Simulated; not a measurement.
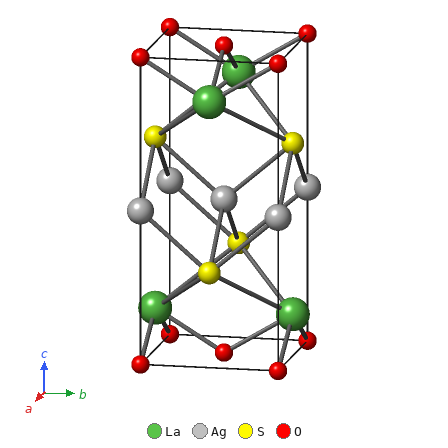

System: LaAgSO, space group P4/nmm (No. 129). The picture shows the cell.

The given structure:
```yaml
crystal:
  lattice:
    - [4.06838, 0.00000, 0.00000]
    - [0.00000, 4.06838, 0.00000]
    - [0.00000, 0.00000, 9.10041]
  atoms:
    - { symbol: La, position: [0.50000, 0.00000, 0.13536] }
    - { symbol: La, position: [0.00000, 0.50000, 0.86464] }
    - { symbol: Ag, position: [0.00000, 0.00000, 0.50000] }
    - { symbol: Ag, position: [0.50000, 0.50000, 0.50000] }
    - { symbol: S, position: [0.50000, 0.00000, 0.69196] }
    - { symbol: S, position: [0.00000, 0.50000, 0.30804] }
    - { symbol: O, position: [0.00000, 0.00000, 0.00000] }
    - { symbol: O, position: [0.50000, 0.50000, 0.00000] }
```

How it was computed, with an electronic-structure code: Born effective charges by linear response at the zone centre, in units of the proton charge, Cartesian axes of the given cell; DFT, r2SCAN, plane waves, PAW. Level: r2SCAN, no spin polarisation.

| setting | value |
| --- | --- |
| periodic directions | 3 |
| potentials | PAW |
| wave cutoff | 500 eV |
| k mesh | 6×6×2 |

Predict the mean Born effective charge of each atom. The cases: La 1; La 2; Ag 1; Ag 2; S 1; S 2; O 1; O 2.

La 1 and La 2 share the largest size, 4.59 e, and the charges add up to 0.00 e. S 1 and S 2 are equally anisotropic; for S 1: its diagonal components run from −2.62 to −2.04 e.

```csv
atom,mean Born effective charge (e),Born charge xx (e),Born charge zz (e)
La 1,4.59,4.618,4.543
La 2,4.59,4.618,4.543
Ag 1,1.02,1.139,0.788
Ag 2,1.02,1.139,0.788
S 1,-2.43,-2.619,-2.042
S 2,-2.43,-2.619,-2.042
O 1,-3.19,-3.138,-3.289
O 2,-3.19,-3.138,-3.289
```

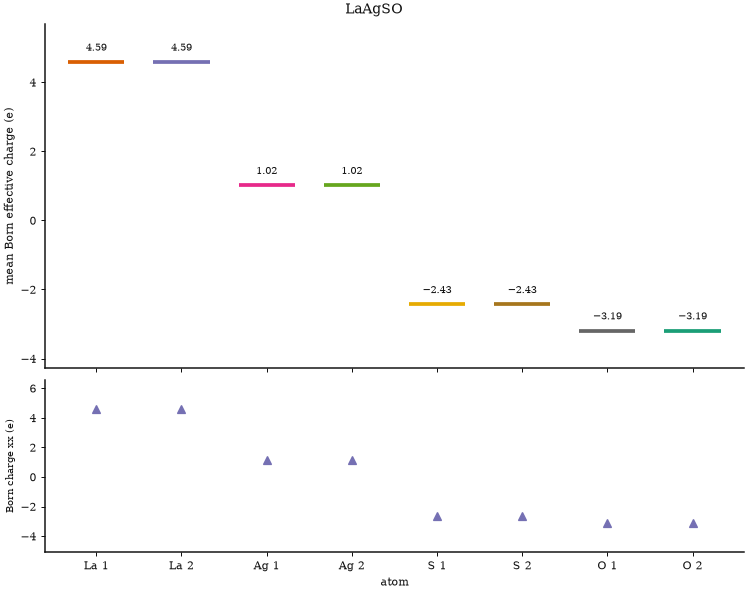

Timing: the run behind this (8 atoms in its input) took 2.9 min on 2 threads of AMD EPYC 7R13 (Zen 3), with a peak memory of 2.5 GiB. Command: `dft run input.yaml --threads 2 --pin off --max-ram 20275MiB --backend cpu --events-out ev --progress --plain --runs-dir out`. The host was shared, so the time is rough. The program was a development build.
